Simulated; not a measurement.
**From r2SCAN to G0W0: Cs2AgSbBr6 (Fm-3m)**

How far does one-shot GW move the r2SCAN gap of Cs2AgSbBr6 (Fm-3m)?

Calculated with an electronic-structure code; r2SCAN, then G0W0 on it, plane waves, PAW.

**The experiments to reproduce.**

- Gap 2.18 eV: indirect optical gap from Tauc plot; photothermal deflection spectroscopy; film (solution-processed film on quartz, about 200 nm thick) (“Bandgap Lowering in Mixed Alloys of Cs2Ag(SbxBi1-x)Br6 Double Perovskite Thin Films”, 2020, arxiv:2007.00388).

In doubt: one-shot GW on d or f shells is unsure (step 3), so the values of those runs are not to be relied on.

## 1. Starting point

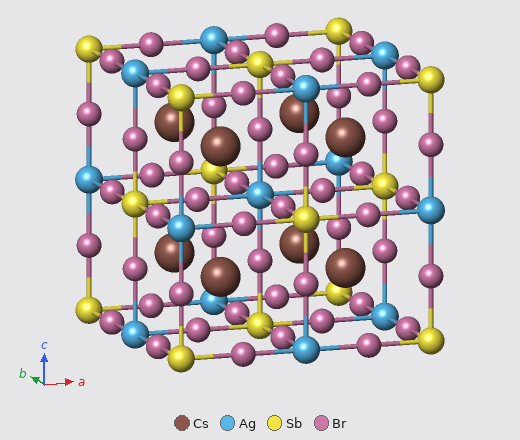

Start, viewed slightly off an axis; caesium brown, silver blue, antimony yellow, bromine pink. This picture shows the conventional cell, with its axes. Some periodic images of atoms are drawn too.

The cell and positions are those that the Materials Project relaxed with its own functionals (PBE, PBE+U or r2SCAN), kept fixed. Spin-orbit coupling is left out unless a step names it. The default PAW set here is soft_2. Its files were made with PBE.

## 2. The r2SCAN band structure

Levels along a band path and on the mesh show where this functional puts the band edges.

This step: DFT, r2SCAN, plane waves, PAW.

input.yaml reads:

```yaml
crystal:
  lattice:
    - [0.0, 5.689253, 5.689253]
    - [5.689253, 0.0, 5.689253]
    - [5.689253, 5.689253, 0.0]
  atoms:
    - { symbol: Cs, position: [0.75, 0.75, 0.75] }
    - { symbol: Cs, position: [0.25, 0.25, 0.25] }
    - { symbol: Ag, position: [0.5, 0.5, 0.5] }
    - { symbol: Sb, position: [0.0, 0.0, 0.0] }
    - { symbol: Br, position: [0.751554, 0.248446, 0.248446] }
    - { symbol: Br, position: [0.248446, 0.248446, 0.751554] }
    - { symbol: Br, position: [0.248446, 0.751554, 0.751554] }
    - { symbol: Br, position: [0.248446, 0.751554, 0.248446] }
    - { symbol: Br, position: [0.751554, 0.248446, 0.751554] }
    - { symbol: Br, position: [0.751554, 0.751554, 0.248446] }
kpoints:
  mp_grid: { grid: [4, 4, 4] }
  band_path:
    path:
      - [[0.0, 0.0, 0.0], [0.5, 0.0, 0.5], [0.625, 0.25, 0.625]]
      - [[0.375, 0.375, 0.75], [0.0, 0.0, 0.0], [0.5, 0.5, 0.5], [0.5, 0.25, 0.75], [0.5, 0.0, 0.5]]
    npoints: 10
hamiltonian:
  xc: r2scan
scf:
  occupations: { method: fermi_dirac, width: 0.02 }
  n_extra_bands: 7
output:
  eigenvalues: true
```

Run with:

```
$ dft run input.yaml --threads 16 --pin off --max-ram 82944MiB --backend cuda --events-out ev --progress --plain --runs-dir out --devices 1 --max-vram 78GiB
```

Numbers of over 12 decimals in the logs are rounded to 6 here.

The log of the run:

```text
scf.n_extra_bands = 7 over 47 filled bands (N_el = 94.0): the run solves 54 bands
GPUs: using 1 of 1 available (devices: 1).
Engine: dft, aarch64-unknown-linux-gnu
Pseudopotentials: kind: paw
Pseudopotential: Cs, paw, valence charge 9, recommended cutoff 500 eV (meta_gga), Cs.paw
Pseudopotential: Ag, paw, valence charge 19, recommended cutoff 500 eV (meta_gga), Ag.paw
Pseudopotential: Sb, paw, valence charge 15, recommended cutoff 500 eV (meta_gga), Sb.paw
Pseudopotential: Br, paw, valence charge 7, recommended cutoff 500 eV (meta_gga), Br.paw
Functional definition: r2SCAN
  parameter k0 = 0.174
  parameter k1 = 0.065
  parameter a1 = 4.9479
  exchange = r2scan_x(k0 = k0, k1 = k1, a1 = a1)
  correlation = r2scan_c
device memory: the entry about to start is reckoned to put 10.5 GiB on a device that reports 147.2 GiB free (of which the cap on the GPU budget leaves the run 78.0 GiB)
GPU FFT provider: cuFFT
GPU libraries: cuBLAS 13.8.1, cuFFT 12.4.0, cuSOLVER 12.3.2
GPU matrix products: emulated (plane waves: as basis.precision tells), large ones in fixed point in workspaces of 1.00 GiB
Crystal: 10 atoms, lattice volume = 368.295 Å³
Basis set: ecut = 500 eV, 9377 PW (Γ), exchange–correlation on 240×240×240 points (64 copies of the dense FFT grid, shifted against one another)
Bands: 54, of which v1, the nominal top of the filled ones, is band 47 counted from 1 (46 counted from 0)
Symmetry: 48 space group operations
Space group: Fm-3m (ITA 225), of the structure as read, at distance tolerance 7.2e-5 Å
k-points: 8 of 64
Non-local potential: Cs, projectors of the file, l = 0: 3, l = 1: 2, l = 2: 2, l = 3: 2
Non-local potential: Ag, projectors of the file, l = 0: 3, l = 1: 2, l = 2: 2, l = 3: 1
Non-local potential: Sb, projectors of the file, l = 0: 2, l = 1: 2, l = 2: 2, l = 3: 2
Non-local potential: Br, projectors of the file, l = 0: 2, l = 1: 2, l = 2: 2
PAW form: soft (Blöchl's): semilocal exchange-correlation on the pseudo side does not see the compensation charge
PAW frozen core: Cs, regenerated for the run's functional (the file was generated under x = pbe(κ = 0.804, μ = 0.219515), c = pbe(β = 0.066725))
PAW frozen core: Ag, regenerated for the run's functional (the file was generated under x = pbe(κ = 0.804, μ = 0.219515), c = pbe(β = 0.066725))
PAW frozen core: Sb, regenerated for the run's functional (the file was generated under x = pbe(κ = 0.804, μ = 0.219515), c = pbe(β = 0.066725))
PAW frozen core: Br, regenerated for the run's functional (the file was generated under x = pbe(κ = 0.804, μ = 0.219515), c = pbe(β = 0.066725))
PAW one-centre angular grid: Cs, 302 points (default); XC on 160 Gauss nodes
PAW one-centre angular grid: Ag, 590 points (default); XC on 160 Gauss nodes
PAW one-centre angular grid: Sb, 590 points (default); XC on 160 Gauss nodes
PAW one-centre angular grid: Br, 302 points (default); XC on 160 Gauss nodes
Initial density: superposition of atomic densities (neutral atoms: chi_scale 0, normalization atom), corrected by the library's trained network
Initial wavefunctions: pseudopotential atomic-orbital guess
GPU buffer pool allocated for 216000 grid points (all kernels)
GPU transforms: local potential and band sums: pruned to the plane-wave sphere, on 60×60×60
Functional: x = r2scan, c = r2scan; τ floored in thin density (d = 2e-4 eV/Å³)
SCF iter   1: F=—  HF=-42244.475769 eV  |F-HF|=—  |Δ(HF+E_count)|=         —  Δρ=3.64e-3  dr2=6.94e-2  dr2_τ=1.99e-2  ethr=1.77e-3  ⟨swp⟩=14.1  Hψ=2267  notcnv=0
preconditioner: auto → Resta (q_TF=auto, 2.173 Å⁻¹)  ε∞=3.6  [insulator: Δε(μ)=1.258 eV  Ē_g=10.097 eV  σ=0.020 eV  W_gap=1.00  n_scr=58 (ndim 8)  ℏωp=16.4 eV  f_vac=0.046  D(μ)=0.00/eV (n_scr^D=0)  ε∞_Penn≈3.6]
SCF iter   2: F=—  HF=-42244.506216 eV  |F-HF|=—  |Δ(HF+E_count)|=   3.04e-2  Δρ=1.69e-3  dr2=8.29e-3  dr2_τ=1.05e-3  ethr=7.38e-5  ⟨swp⟩=3.2  Hψ=855  notcnv=0  defer=22
SCF iter   3: F=—  HF=-42244.506005 eV  |F-HF|=—  |Δ(HF+E_count)|=   2.11e-4  Δρ=6.68e-4  dr2=1.64e-3  dr2_τ=9.60e-5  ethr=8.82e-6  ⟨swp⟩=2.1  Hψ=746  notcnv=0  defer=22
SCF iter   4: F=—  HF=-42244.505994 eV  |F-HF|=—  |Δ(HF+E_count)|=   1.09e-5  Δρ=1.51e-4  dr2=9.23e-5  dr2_τ=9.49e-6  ethr=1.74e-6  ⟨swp⟩=2.0  Hψ=777  notcnv=0  defer=22
SCF iter   5: F=—  HF=-42244.506390 eV  |F-HF|=—  |Δ(HF+E_count)|=   3.97e-4  Δρ=4.71e-5  dr2=9.24e-6  dr2_τ=6.72e-7  ethr=9.82e-8  ⟨swp⟩=2.0  Hψ=650  notcnv=0  defer=22
SCF iter   6: F=—  HF=-42244.506393 eV  |F-HF|=—  |Δ(HF+E_count)|=   3.07e-6  Δρ=9.95e-6  dr2=4.83e-7  dr2_τ=2.55e-8  ethr=9.83e-9  ⟨swp⟩=2.0  Hψ=738  notcnv=0  defer=22
SCF iter   7: F=-42244.506394 eV  HF=-42244.506394 eV  |F-HF|=1.10e-8  |Δ(HF+E_count)|=   2.55e-7  Δρ=2.53e-6  dr2=4.40e-8  dr2_τ=1.99e-9  ethr=1.06e-10  ⟨swp⟩=12.5  Hψ=1623  notcnv=0
SCF 1 converged in 7 iterations: F = -42244.506394 eV  dr2 = 4.40e-8
  greatest PAW one-centre occupation: 1.002 electrons in one spin orbital (limit 2), on the Ag atom at site 2 (counted from 0), in its partial waves of l = 1
device memory: the entry about to start is reckoned to put 11.9 GiB on a device that reports 147.2 GiB free (of which the cap on the GPU budget leaves the run 78.0 GiB)
NSCF: frozen V_eff on 62 k-points, pencils in batches of 32, up to order 240
SCF converged after 7 iterations
Free energy (F): -42244.506394 eV
Harris-Foulkes:  -42244.506394 eV  (|F-HF|=1.10e-8)
Internal energy: -42244.506394 eV  (E = F + TS)
E sigma→0 (E₀):  -42244.506394 eV
Fermi energy:    4.308445 eV
--- Per-component energies (eV) ---
  E_band       = -975.498674
  E_kinetic    = 1818.536704
  E_local      = -8572.650767  (includes V_loc(G=0)·N_el)
  E_nonlocal   = 923.654000
  E_hartree    = 3571.523496
  E_xc         = -2132.810487
  E_vxc        = -1324.980861  (∫ρ·V_xc dr)
  E_paw        = -32332.618260  (= ΣΔE_a)
  E_vpaw       = -1037.237458  (= ΣTr[D̂ρ^β])
  E_aug_tail   = 0.000053  (compensation charges beyond the density's cutoff)
  E_vtau       = 74.130266  (kinetic-family band-sum trace: ∫τ·v_τ [+ j·A + Jᵃ·Aᵃ] dr)
  E_ewald      = -5519.288455
  E_core_change = -0.852678  (= ΣΔE_core)
  E_smearing   = -0.000000  (= −TS)
  E_closure    = 0.000000  (closes the sum)
  Σ components = -42244.506394   (vs F -42244.506394, Δ=0.00e0)
--- Band table (eV; the first three rows and the last of 8) ---
  k-point 0: bands = [... 43 lower, 2.2660, 2.2660, 2.6359, 2.6359, 5.9544, 5.9544, 5.9544, 7.7326, ... 3 higher]
  k-point 1: bands = [... 43 lower, 2.1337, 2.1732, 2.3303, 2.3303, 5.4475, 6.5415, 6.5415, 8.2665, ... 3 higher]
  k-point 2: bands = [... 43 lower, 1.9886, 2.1825, 2.1825, 2.5587, 4.9148, 7.1295, 7.1295, 9.0407, ... 3 higher]
  k-point 7: bands = [... 43 lower, 2.0345, 2.0345, 2.1439, 3.5995, 6.1691, 6.5086, 6.5086, 8.9138, ... 3 higher]
```

Run time: 2.5 s. Hardware: 1 × NVIDIA GB200 (shared by 2 runs) with 16 threads of Arm Neoverse V2, shared host; peak memory 1.6 GiB.

Reading the cycles: dr2 is the Hartree energy of the density residual (eV), the measure of convergence; HF is the Harris–Foulkes estimate of the energy, which meets the free energy F at convergence.

This step gave:

| Property | Result |
| --- | --- |
| filled bands | 47 |
| gap | 1.207 eV |
| valence top at | X |
| conduction bottom at | L |
| least direct gap | 2.218 eV |

Over mesh and path the gap is 1.207 eV, from k = (0.500, 0.000, 0.500) to k = (0.500, 0.500, 0.500). The least direct gap found is 2.218 eV, at k = (0.500, 0.400, 0.600).

The electronic bands at the labelled points (eV, zero at the top of the highest nominally filled band):

```
    point  band 44  band 45  band 46  band 47  band 48  band 49  band 50  band 51
        Γ    -1.44    -1.44    -1.07    -1.07     2.25     2.25     2.25     4.03
        X    -1.77    -1.46    -1.08     0.00     2.64     2.64     2.94     4.39
        U    -1.75    -1.61    -1.35    -0.19     2.18     2.86     3.07     5.07
jump to K    -1.75    -1.61    -1.35    -0.19     2.18     2.86     3.07     5.07
        Γ    -1.44    -1.44    -1.07    -1.07     2.25     2.25     2.25     4.03
        L    -1.72    -1.53    -1.53    -1.15     1.21     3.42     3.42     5.33
        W    -1.67    -1.67    -1.56    -0.11     2.46     2.80     2.80     5.21
        X    -1.77    -1.46    -1.08     0.00     2.64     2.64     2.94     4.39
```

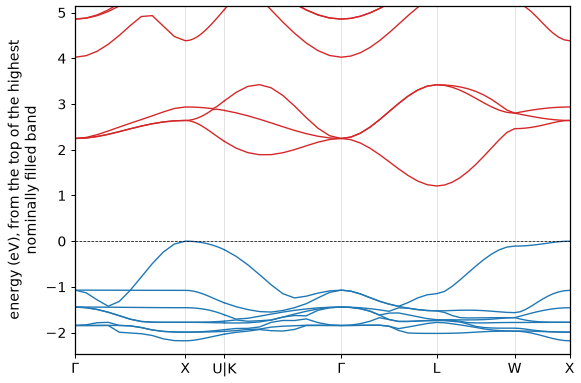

Electronic bands along the path; lines of filled and empty bands in two colours.

## 3. The quasiparticle correction

G0W0 replaces the xc potential by a self-energy built once from the orbitals of the start. Levels are corrected in the window of bands that the input names, at points of the mesh.

This step: G0W0 on r2SCAN, plane waves, PAW.

Changes to input.yaml since step 2:

```diff
@@ -18,13 +18,12 @@
   mp_grid: { grid: [4, 4, 4] }
-  band_path:
-    path:
-      - [[0.0, 0.0, 0.0], [0.5, 0.0, 0.5], [0.625, 0.25, 0.625]]
-      - [[0.375, 0.375, 0.75], [0.0, 0.0, 0.0], [0.5, 0.5, 0.5], [0.5, 0.25, 0.75], [0.5, 0.0, 0.5]]
-    npoints: 10
 hamiltonian:
   xc: r2scan
+  pseudopotentials: { kind: paw, source: dft }
 scf:
-  occupations: { method: fermi_dirac, width: 0.02 }
-  n_extra_bands: 7
-output:
-  eigenvalues: true
+  occupations: { method: fixed }
+gw:
+  n_empty_bands: 5242
+  ecut_chi: 340.0
+  qp_bands: [v3, c3]
+  qp_kpoints: band_edges
+  screening: { model: contour_deformation }
```

The log of the run:

```text
GPUs: using 1 of 1 available (devices: 1).
[...]
Crystal: 10 atoms, lattice volume = 368.295 Å³
Basis set: ecut = 680 eV, 14841 PW (Γ), exchange–correlation on 288×288×288 points (64 copies of the dense FFT grid, shifted against one another)
Bands: 96, of which v1, the nominal top of the filled ones, is band 80 counted from 1 (79 counted from 0)
Symmetry: 48 space group operations
[...]
k-points: 8 of 64
[...]
SCF iter   1: F=—  HF=-65210.956428 eV  |F-HF|=—  |Δ(HF+E_count)|=         —  Δρ=4.87e-2  dr2=1.44e1  dr2_τ=1.91e-1  ethr=3.10e-3  ⟨swp⟩=8.8  Hψ=2908  notcnv=0  defer=109
[...]
SCF iter   6: F=—  HF=-65204.930211 eV  |F-HF|=—  |Δ(HF+E_count)|=   2.14e-4  Δρ=2.82e-4  dr2=3.82e-4  dr2_τ=2.78e-5  ethr=7.92e-6  ⟨swp⟩=5.0  Hψ=1548  notcnv=0  defer=108
[...]
SCF iter   8: F=—  HF=-65204.930681 eV  |F-HF|=—  |Δ(HF+E_count)|=   2.80e-5  Δρ=3.56e-5  dr2=5.30e-6  dr2_τ=2.30e-7  ethr=6.00e-8  ⟨swp⟩=4.0  Hψ=1840  notcnv=0  defer=108
[...]
SCF 1 converged in 10 iterations: F = -65204.930687 eV  dr2 = 1.81e-8
[...]
SCF converged after 10 iterations
[...]
--- G₀W₀: contour deformation, 8 samples at zero and on the imaginary axis and 2 off it, 64 q-points, 5242 empty bands' worth ---
  eigenvalues of the whole cell's RPA ε∞ on this k-mesh (on a slab, of 1 + 4πα/V) = 4.4067, 4.4067, 4.4067; static W/v taken at q = 0 is 0.226926
  bands read: the sum over 5322 bands ends inside a degenerate multiplet in 1 slot, whose members it reads at an even weight; the widest, k=0: bands 5321 to 5323 (counted from 1) at 2/3 each
  gw.qp_kpoints: band_edges: 8 of 8 stored k-points solved, in 1 pass; an edge of the gap read off the rows below is read off those points alone
    ik  band        ε_KS         Σx   Σc(E_QP)       V_xc       Z   E_QP_lin       E_QP  E_QP is
     0    78      3.6432   -19.7844     2.2254   -16.4093  0.7485     2.4499     2.4935  root
     0    79      4.0140   -26.4567     2.6912   -22.9639  0.7380     3.1935     3.2125  root
     0    80      4.0140   -26.4567     2.6912   -22.9639  0.7380     3.1935     3.2125  root
     0    81      7.3288    -9.6162    -3.5868   -13.3358  0.7757     7.4619     7.4616  root
     0    82      7.3288    -9.6162    -3.5868   -13.3358  0.7757     7.4619     7.4616  root
     0    83      7.3288    -9.6162    -3.5868   -13.3358  0.7757     7.4619     7.4616  root
     1    78      3.5505   -19.6734     2.2586   -16.2640  0.7470     2.3545     2.3996  root
     1    79      3.7080   -23.9589     2.6092   -20.4259  0.7370     2.7557     2.7841  root
     1    80      3.7080   -23.9589     2.6092   -20.4259  0.7370     2.7557     2.7841  root
     1    81      6.8228    -9.8256    -3.5055   -13.4329  0.7816     6.9248     6.9246  root
     1    82      7.9160   -11.0173    -3.6515   -14.8205  0.7592     8.0683     8.0677  root
     1    83      7.9160   -11.0173    -3.6515   -14.8205  0.7592     8.0683     8.0677  root
     2    78      3.5600   -22.6977     2.6097   -19.0927  0.7363     2.5290     2.5647  root
     2    79      3.5600   -22.6977     2.6097   -19.0927  0.7363     2.5290     2.5647  root
     2    80      3.9356   -18.1890     0.9583   -16.3719  0.7557     3.0542     3.0768  root
     2    81      6.2907    -9.6300    -3.4615   -13.1825  0.7868     6.3819     6.3817  root
     2    82      8.5038   -12.1376    -3.8585   -16.1719  0.7342     8.6806     8.6796  root
     2    83      8.5038   -12.1376    -3.8585   -16.1719  0.7342     8.6806     8.6796  root
     3    78      3.6361   -19.7641     2.2278   -16.3868  0.7484     2.4429     2.4867  root
     3    79      4.0113   -21.0171     1.5675   -18.6131  0.7487     3.1529     3.1748  root
     3    80      4.0118   -26.4680     2.7002   -22.9663  0.7375     3.1912     3.2103  root
     3    81      7.5406   -10.0383    -3.6456   -13.8245  0.7696     7.6816     7.6812  root
     3    82      7.5406   -10.0383    -3.6456   -13.8245  0.7696     7.6816     7.6812  root
     3    83      7.6628   -11.6146    -3.5609   -15.2989  0.7651     7.7866     7.7862  root
     4    78      3.4815   -20.2346     2.3487   -16.7717  0.7437     2.3237     2.3673  root
     4    79      3.7354   -24.5952     2.6572   -21.0498  0.7354     2.8208     2.8473  root
     4    80      4.6160   -21.5079     1.2865   -19.4081  0.7585     3.7871     3.8027  root
     4    81      6.9450   -10.0483    -3.5675   -13.7300  0.7788     7.0593     7.0590  root
     4    82      8.1157   -11.3092    -3.7525   -15.2248  0.7518     8.2795     8.2788  root
     4    83      8.2374   -11.5561    -3.7903   -15.5134  0.7481     8.4053     8.4044  root
     5    78      3.4579   -19.9306     2.3533   -16.4328  0.7445     2.2670     2.3134  root
     5    79      3.5363   -22.5076     2.5838   -18.9267  0.7363     2.5036     2.5392  root
     5    80      4.2797   -20.9966     1.3518   -18.8299  0.7546     3.4466     3.4648  root
     5    81      6.9707   -11.0389    -3.4068   -14.5408  0.7774     7.0659     7.0657  root
     5    82      7.7242   -10.3658    -3.7032   -14.2174  0.7639     7.8732     7.8726  root
     5    83      8.4959   -12.1062    -3.8525   -16.1356  0.7368     8.6739     8.6728  root
     6    78      3.6291   -19.7440     2.2302   -16.3646  0.7483     2.4360     2.4799  root
     6    79      4.0095   -26.4838     2.7133   -22.9687  0.7371     3.1879     3.2077  root
     6    80      5.0859   -22.7880     1.2745   -20.7261  0.7619     4.2860     4.2985  root
     6    81      7.7229   -10.2889    -3.7140   -14.1539  0.7645     7.8745     7.8740  root
     6    82      7.7229   -10.2889    -3.7140   -14.1539  0.7645     7.8745     7.8740  root
     6    83      8.0175   -10.6741    -3.8147   -14.6560  0.7551     8.1853     8.1847  root
     7    78      3.4118   -19.9810     2.3820   -16.4590  0.7436     2.2248     2.2718  root
     7    79      3.5215   -24.5299     2.7924   -20.8455  0.7292     2.6017     2.6295  root
     7    80      4.9776   -22.6346     1.3076   -20.5308  0.7610     4.1682     4.1815  root
     7    81      7.5451   -11.1813    -3.6245   -14.9401  0.7674     7.6797     7.6793  root
     7    82      7.8825   -10.5537    -3.7642   -14.4759  0.7591     8.0413     8.0406  root
     7    83      7.8825   -10.5537    -3.7642   -14.4759  0.7591     8.0413     8.0406  root
```

Wall time 15 min (1 × NVIDIA GB200 (shared by 2 runs) with 16 threads); peak memory 30 GiB; 21 min of CPU time.

This step gave:

- bands summed: 5322
- RPA ε∞ on this mesh (eigenvalues): 4.407, 4.407, 4.407
- plane waves in the screening matrix: 5209
- q-points in the mesh: 64
- G0W0 gap over the corrected points: 2.083 eV
- k of the valence top: 0, -0.5, -0.5
- k of the conduction bottom: 0, 0, -0.5
- starting gap on the mesh: 1.205 eV
- Z at the valence top: 0.7619
- Z at the conduction bottom: 0.7868
- least direct G0W0 gap over the corrected points: 3.256 eV

Over all 8 irreducible mesh points the G0W0 gap is 2.083 eV, from k = (0.000, -0.500, -0.500) to k = (0.000, 0.000, -0.500). The r2SCAN gap of this run on the mesh is 1.205 eV. The two states that bound the G0W0 gap lie that far apart at the start, so the correction of the gap is 2.083 − 1.205 = +0.878 eV. The start of this run differs from the step before in files (soft_2 PAW and hard PAW) and plane-wave cutoff (500 eV and 680 eV).

Labels follow the order of the start: v1 is the top filled band, c1 the lowest empty one; levels that stay degenerate share a row, the window can cut a multiplet, doubted levels are not marked in this list, bands outside the window were not corrected, and the list may be a part of the corrected levels. Levels before and after the correction, in eV, zero at the valence-band top of each column:

```
           conduction bottom  valence top
Kohn-Sham               1.20         0.00
     G0W0               2.08         0.00
```

```
                         level  occupation  energy (eV)
Kohn-Sham     (0 0 -0.5) v3-v2           2       -1.526
Kohn-Sham        (0 0 -0.5) v1           2       -1.150
Kohn-Sham        (0 0 -0.5) c1           0        1.205
Kohn-Sham     (0 0 -0.5) c2-c3           0        3.418
Kohn-Sham     (0 -0.5 -0.5) v3           2       -1.457
Kohn-Sham     (0 -0.5 -0.5) v2           2       -1.076
Kohn-Sham     (0 -0.5 -0.5) v1           2        0.000
Kohn-Sham  (0 -0.5 -0.5) c1-c2           0        2.637
Kohn-Sham     (0 -0.5 -0.5) c3           0        2.932
     G0W0     (0 0 -0.5) v3-v2           2       -1.734
     G0W0        (0 0 -0.5) v1           2       -1.222
     G0W0        (0 0 -0.5) c1           0        2.083
     G0W0     (0 0 -0.5) c2-c3           0        4.381
     G0W0     (0 -0.5 -0.5) v3           2       -1.819
     G0W0     (0 -0.5 -0.5) v2           2       -1.091
     G0W0     (0 -0.5 -0.5) v1           2        0.000
     G0W0  (0 -0.5 -0.5) c1-c2           0        3.575
     G0W0     (0 -0.5 -0.5) c3           0        3.886
```

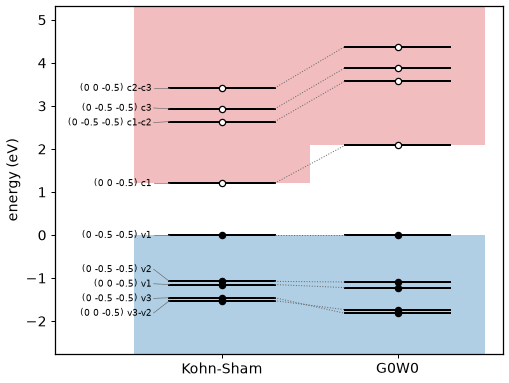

Levels before and after the correction. Shaded: valence and conduction bands. Filled marks are occupied levels, open marks empty ones.

The parts of the quasiparticle energy for the two states that bound the G0W0 gap, in eV on the run's own scale (QP = start + Σx + Σc − Vxc, with Σc at the quasiparticle energy):

```
             edge                        k  band  start       Σx      Σc      Vxc      Z     QP
      valence top  (0.000, -0.500, -0.500)    80  5.086  −22.788   1.274  −20.726  0.762  4.298
conduction bottom   (0.000, 0.000, -0.500)    81  6.291   −9.630  −3.462  −13.182  0.787  6.382
```

(Continued in part 2 of 2.)

[Paths, hosts, dates, memory and timing lines, banners, echoed tables and standing remarks are left out of the program output.]

[Logs are printed without paths, hosts, clocks, repeated set-up lines and the standing remarks that a program may print on its own settings, such as how far it seeks lower states.]

[Runs of the session that timed out or met a known fault of the program may be left out.]

[Cells called generated may have been cut or substituted from an entry of the Crystallography Open Database or the Materials Project.]

[Hosts, paths, dates, database ids (printed as entryN), source tags and the programs' standing remarks are cut or masked in the printed files.]

[Where an RPA ε∞ is given, it is that of the G0W0 mesh and is not shown converged in it. Names of k-points follow the symmetry that the program found, which can be lower than the space group named. Band edges on a path are those of the sampled points; other points can move an edge, and change direct to indirect where valleys lie close.]

[Hybrid gaps are those of their k-mesh and are not shown converged in it.]
